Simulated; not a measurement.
## Single-point calculation, with input and output: CoPtO2

- system: CoPtO2 (R-3m, 4 atoms in the cell)
- method: DFT PBE, scalar-relativistic, plane waves, PAW, no spin polarisation

The structure derives from a Materials Project entry. It belongs to a series of runs on one base structure; here: strain +0.000 along x and y, +0.030 along z, atoms carried along. Figures and captions count atoms from 1; the log counts them from 0 in places.

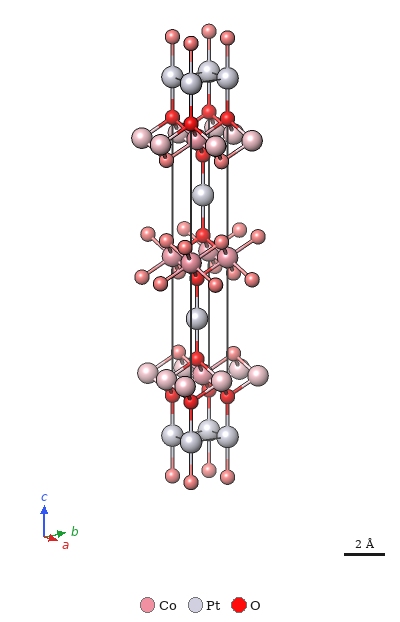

The structure (ball-and-stick view of the cell 3 times as large as that of the calculation, set on its symmetry axes, seen slightly off an axis; neighbours outside the cell are drawn fainter). An atom can appear more than once, as a periodic image.

**Input**
```yaml
crystal:
  lattice:
    - [1.4273949786, 0.8241068751, 6.1399172004]
    - [-1.4273949786, 0.8241068751, 6.1399172004]
    - [0.0, -1.6482137503, 6.1399172004]
  atoms:
    - { symbol: Co, position: [0.5, 0.5, 0.5] }
    - { symbol: Pt, position: [0.0, 0.0, 0.0] }
    - { symbol: O, position: [0.8876528272, 0.8876528272, 0.8876528272] }
    - { symbol: O, position: [0.1123471728, 0.1123471728, 0.1123471728] }
basis:
  ecutwfc: 420
kpoints:
  mp_grid: { grid: [18, 18, 18] }
hamiltonian:
  xc: pbe
scf:
  occupations: { method: gaussian, width: 0.15 }
output:
  forces: true
  stress: true
  eigenvalues: true
  write_density: true
  write_potential: true
  elf: true
  volumetric_format: npy
```

Command:
```bash
dft run input.yaml --threads 2 --pin off --max-ram 5120MiB --backend cpu --events-out ev --progress --plain --runs-dir out
```

**What the program printed**
```
basis.fft_grid_basis auto: the FFT boxes are laid along the combinations [[1, -1, 0], [0, 1, 0], [0, -1, 1]] of the cell's own vectors, 2.855, 6.357 and 2.855 Å long. The dense box has 20×45×20 points. Along the cell's own vectors, as sized, it would have 45×45×45, 5.06 times as many. Of the 12 symmetry operations that the crystal satisfies within crystal.symmetry.tolerance (time reversal apart; of a slab, those that keep its plane) the dense box along the cell's own vectors carries 12, and the one as laid loses 8 of those. basis.fft_grid_basis: typed keeps the cell's own vectors: state it where this run's energies or levels are differenced outside the engine with another run's, or held beside a run that keeps those vectors. Those combinations have planes normal to reciprocal vector 3, as the cell's own vectors have. Each planar average written beside output.write_density, output.write_potential has a row for each plane of the box: 20. The volumetric files lie along those combinations, not along the cell's own vectors: a cube or XSF file states them, and fields.json those of NumPy files.
Engine: dft, x86_64-unknown-linux-gnu
Pseudopotentials: kind: paw
Pseudopotential: Co, paw, valence charge 17, recommended cutoff 420 eV (normal), Co.paw
Pseudopotential: Pt, paw, valence charge 18, recommended cutoff 420 eV (normal), Pt.paw
Pseudopotential: O, paw, valence charge 6, recommended cutoff 420 eV (normal), O.paw
Functional definition: PBE
  parameter kappa = 0.804
  parameter beta = 0.06672455060314922
  exchange = pbe_x(kappa = kappa, mu = beta*pi^2/3)
  correlation = pbe_c(beta = beta)
Crystal: 4 atoms, lattice volume = 43.335 Å³
Basis set: ecut = 420 eV, 861 PW (Γ), FFT grids on a1−a2, a2, −a2+a3, exchange–correlation on 40×90×40 points (8 copies of the dense FFT grid, shifted against one another)
Bands: 29, of which v1, the nominal top of the filled ones, is band 24 counted from 1 (23 counted from 0)
Symmetry: 12 space group operations
Space group: R-3m (ITA 166), of the structure as read, at distance tolerance 3.5e-5 Å
k-points: 580 of 5832
Non-local potential: Co, projectors of the file, l = 0: 3, l = 1: 2, l = 2: 3, l = 3: 1
Non-local potential: Pt, projectors of the file, l = 0: 3, l = 1: 2, l = 2: 2, l = 3: 1
Non-local potential: O, projectors of the file, l = 0: 2, l = 1: 2, l = 2: 1
PAW form: soft (Blöchl's): semilocal exchange-correlation on the pseudo side does not see the compensation charge
PAW one-centre angular grid: Co, 590 points (default); XC on 64 Gauss nodes
PAW one-centre angular grid: Pt, 590 points (default); XC on 64 Gauss nodes
PAW one-centre angular grid: O, 110 points (default); XC on 64 Gauss nodes
Initial density: superposition of atomic densities (neutral atoms: chi_scale 0, normalization atom), corrected by the library's trained network
Initial wavefunctions: pseudopotential atomic-orbital guess
Functional: x = pbe(κ = 0.804, μ = 0.2195149727645171), c = pbe(β = 0.06672455060314922)
SCF iter   1: F=—  HF=-18782.381043 eV  |F-HF|=—  |Δ(HF+E_count)|=         —  Δρ=5.93e-3  dr2=1.59e-2  ethr=1.77e-3  ⟨swp⟩=5.5  Hψ=64868  notcnv=0
preconditioner: auto → Kerker (q_TF=auto, 2.765 Å⁻¹)  [metal: Δε(μ)=0.012 eV  Ē_g=10.258 eV  σ=0.150 eV  W_gap=0.04  n_scr=16 (ndim 8)  ℏωp=31.4 eV  f_vac=0.006  D(μ)=1.16/eV (n_scr^D=4)]
SCF iter   2: F=—  HF=-18782.380913 eV  |F-HF|=—  |Δ(HF+E_count)|=   1.31e-4  Δρ=3.01e-3  dr2=6.07e-3  ethr=3.37e-5  ⟨swp⟩=1.6  Hψ=23466  notcnv=0
SCF iter   3: F=—  HF=-18782.380584 eV  |F-HF|=—  |Δ(HF+E_count)|=   3.29e-4  Δρ=5.73e-4  dr2=6.73e-4  ethr=1.29e-5  ⟨swp⟩=1.0  Hψ=16394  notcnv=0
SCF iter   4: F=—  HF=-18782.380532 eV  |F-HF|=—  |Δ(HF+E_count)|=   5.24e-5  Δρ=4.21e-4  dr2=7.01e-5  ethr=1.43e-6  ⟨swp⟩=1.0  Hψ=16394  notcnv=0
SCF iter   5: F=—  HF=-18782.380447 eV  |F-HF|=—  |Δ(HF+E_count)|=   8.48e-5  Δρ=9.82e-5  dr2=9.72e-6  ethr=1.49e-7  ⟨swp⟩=2.0  Hψ=24034  notcnv=0
SCF iter   6: F=—  HF=-18782.380447 eV  |F-HF|=—  |Δ(HF+E_count)|=   1.77e-7  Δρ=4.20e-5  dr2=1.16e-6  ethr=2.07e-8  ⟨swp⟩=1.8  Hψ=25438  notcnv=0
SCF iter   7: F=-18782.380447 eV  HF=-18782.380447 eV  |F-HF|=4.48e-8  |Δ(HF+E_count)|=   2.01e-8  Δρ=1.66e-5  dr2=6.19e-8  ethr=2.13e-10  ⟨swp⟩=9.5  Hψ=112855  notcnv=0
SCF 1 converged in 7 iterations: F = -18782.380447 eV  dr2 = 6.19e-8
  greatest PAW one-centre occupation: 1.000 electrons in one spin orbital (limit 2), on the Co atom at site 0 (counted from 0), in its partial waves of l = 1
```

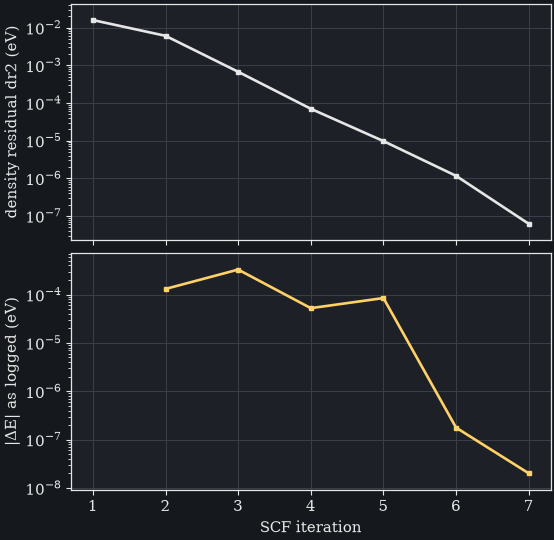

Convergence of the self-consistent field: density residual dr2 and size of the energy change against the SCF iteration. The residual falls at every step.

```
SCF converged after 7 iterations
Free energy (F): -18782.380447 eV
Harris-Foulkes:  -18782.380447 eV  (|F-HF|=4.48e-8)
Internal energy: -18782.368773 eV  (E = F + TS)
E sigma→0 (E₀):  -18782.374610 eV
Entropy (-TS):   -0.011674 eV (-2.918 meV/atom)
Fermi energy:    15.274434 eV
--- Per-component energies (eV) ---
  E_band       = -522.406794
  E_kinetic    = 1432.546907
  E_local      = -5854.569443  (includes V_loc(G=0)·N_el)
  E_nonlocal   = 751.449693
  E_hartree    = 2340.941392
  E_xc         = -564.718040
  E_vxc        = -691.608657  (∫ρ·V_xc dr)
  E_paw        = -11282.116907  (= ΣΔE_a)
  E_vpaw       = -842.110727  (= ΣTr[D̂ρ^β])
  E_aug_tail   = 0.005049  (compensation charges beyond the density's cutoff)
  E_ewald      = -5605.907423
  E_smearing   = -0.011674  (= −TS)
  E_closure    = -0.000000  (closes the sum)
  Σ components = -18782.380447   (vs F -18782.380447, Δ=0.00e0)
--- Forces (eV/Å), atoms counted from 1 ---
  atom   1  Co     0.00000000     0.00000000    -0.00000000
  atom   2  Pt    -0.00000000    -0.00000000    -0.00000000
  atom   3  O      0.00000000    -0.00000000     0.15921374
  atom   4  O      0.00000000     0.00000000    -0.15921374
  max |Σ_I F_I| component: 5.26e-31 eV/Å
--- Stress (GPa, compression-positive) ---
       -3.547951       0.000000       0.000000
        0.000000      -3.547951       0.000000
        0.000000       0.000000     -15.809445
  P = ⅓ Tr σ = -7.6351 GPa (-76.351 kbar)
--- Band table (eV; the first three rows and the last of 580) ---
  k-point 0: bands = ["-83.2165", "-80.3309", "-43.6043", "-43.5959", "-43.5959", "-37.7671", "-37.1246", "-37.1246", "-5.7774", "-4.0819", "6.2163", "8.6395", "9.2455", "9.2455", "10.9207", "12.2412", "12.2412", "12.3389", "12.3389", "13.5098", "13.5098", "13.7774", "13.8323", "13.8323", "17.0025", "17.0025", "17.4584", "20.8224", "23.7137"]
  k-point 1: bands = ["-83.2160", "-80.3307", "-43.6039", "-43.5979", "-43.5963", "-37.7662", "-37.1324", "-37.1266", "-5.7432", "-4.0777", "6.2642", "8.7254", "9.1300", "9.2618", "11.0251", "12.0231", "12.1230", "12.3060", "12.4245", "13.5174", "13.5501", "13.7747", "13.8033", "13.8751", "16.9301", "16.9770", "17.5127", "21.0070", "23.8051"]
  k-point 2: bands = ["-83.2148", "-80.3302", "-43.6037", "-43.6030", "-43.5977", "-37.7636", "-37.1548", "-37.1321", "-5.6432", "-4.0659", "6.4009", "8.8615", "8.9739", "9.3083", "11.2296", "11.5426", "11.8726", "12.1920", "12.6395", "13.3528", "13.5868", "13.7401", "13.8877", "14.0223", "16.7433", "16.9059", "17.6530", "21.5057", "24.0705"]
  k-point 579: bands = ["-83.2165", "-80.3309", "-43.6042", "-43.5959", "-43.5959", "-37.7671", "-37.1246", "-37.1246", "-5.6009", "-4.3558", "7.6447", "8.2493", "9.1454", "9.3499", "9.3499", "11.6985", "11.6985", "12.3447", "12.3447", "13.5573", "13.5573", "14.4257", "14.5347", "14.5347", "16.6686", "16.6686", "18.5979", "19.6462", "23.9475"]
```

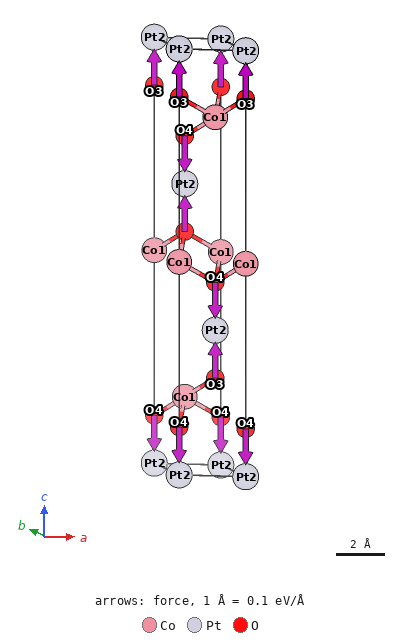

Forces on the atoms as pink arrows (ball-and-stick view of the cell 3 times as large as that of the calculation, set on its symmetry axes, seen slightly off an axis; atoms are numbered from 1 in the order of the input). The largest act on O3, O4 (0.16 eV/Å). The geometry is not a stationary point of this energy.

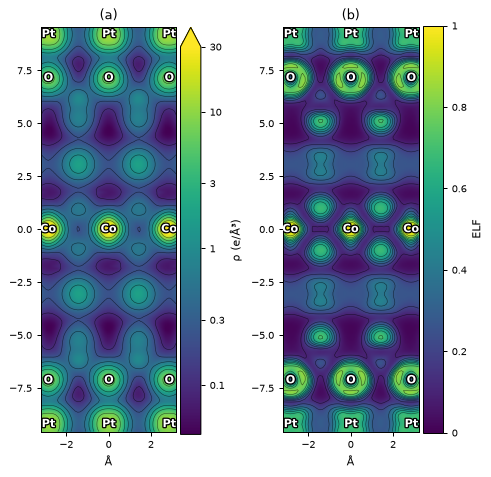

(a) valence charge density (pseudo); (b) electron localisation function on the (010) plane of the conventional cell. Pt–O (2.07 Å): ρ at the midpoint is about 0.74 e/Å³; the ELF is about 0.15 at the midpoint; a polar contact without a shared pair, in a metal. Away from the nuclei the density in this plane falls to 0.04 e/Å³ at its lowest. The strong features right at Co and Pt lie inside the PAW spheres (semicore, d or f shells) and say nothing about bonding. The fields are those of the smooth PAW valence density.

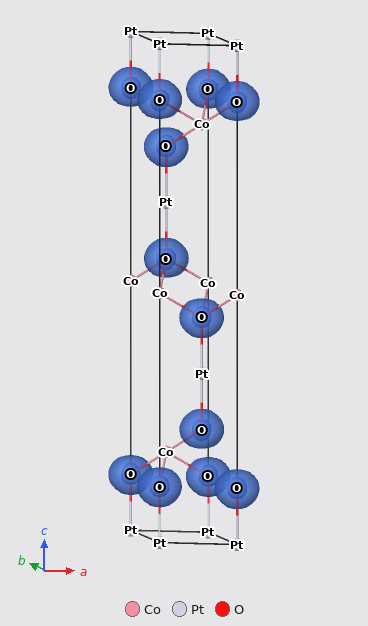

Isosurface of the electron localisation function at 0.7 (blue), seen slightly off an axis. Core shells and regions of very low density are left out. Sticks mark near contacts. The outline is the cell set on symmetry axes. Profiles from the grid: Co–O (1.93 Å): the ELF is about 0.20 at the midpoint (a polar contact without a shared pair, in a metal). Pt–O (2.07 Å): the ELF is about 0.15 at the midpoint; no shared pair; the contact is polar.

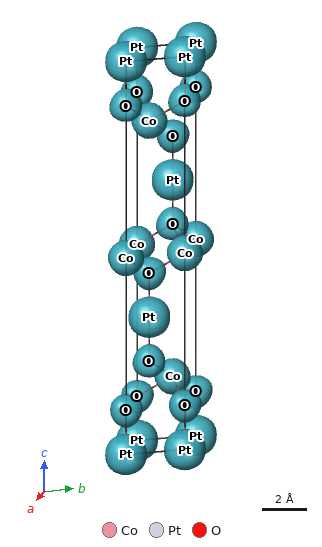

Isosurface of the valence pseudo-density at 1 e/Å³ (cyan), seen slightly off an axis. Sticks mark near contacts. The outline is the cell set on symmetry axes. At this value the density breaks into separate islands; it holds about 75 % of the electrons treated as valence (semicore included). It is pinched off along the Co–O (1.93 Å) and Pt–O (2.07 Å) contacts. On the grid the lowest density along these lines, outside the cores, is 0.68 e/Å³ (Co–O, 1.93 Å) and 0.73 e/Å³ (Pt–O, 2.07 Å).

**Results in brief**

| quantity | value |
| --- | --- |
| outcome | converged |
| space group (tolerance 0.01 Å) | R-3m (166) |
| electrons treated | 47 |
| free energy | −18782.3804 eV |
| Fermi energy | 15.274 eV |
| gap on the k-point mesh | none (metallic) |
| pressure | −7.64 GPa |
| largest force (length of the vector) | 0.159 eV/Å |
| hardware | 2 threads of Intel Xeon @ 2.50GHz (Skylake/Cascade Lake), 189 GiB of memory available, shared host |
| wall time | 57 s (CPU time 1.8 min) |
| peak memory | 0.78 GiB |

**Remarks**

The run has no spin polarisation, so a magnetic state may lie lower. Spin–orbit coupling is left out, which matters for Pt.
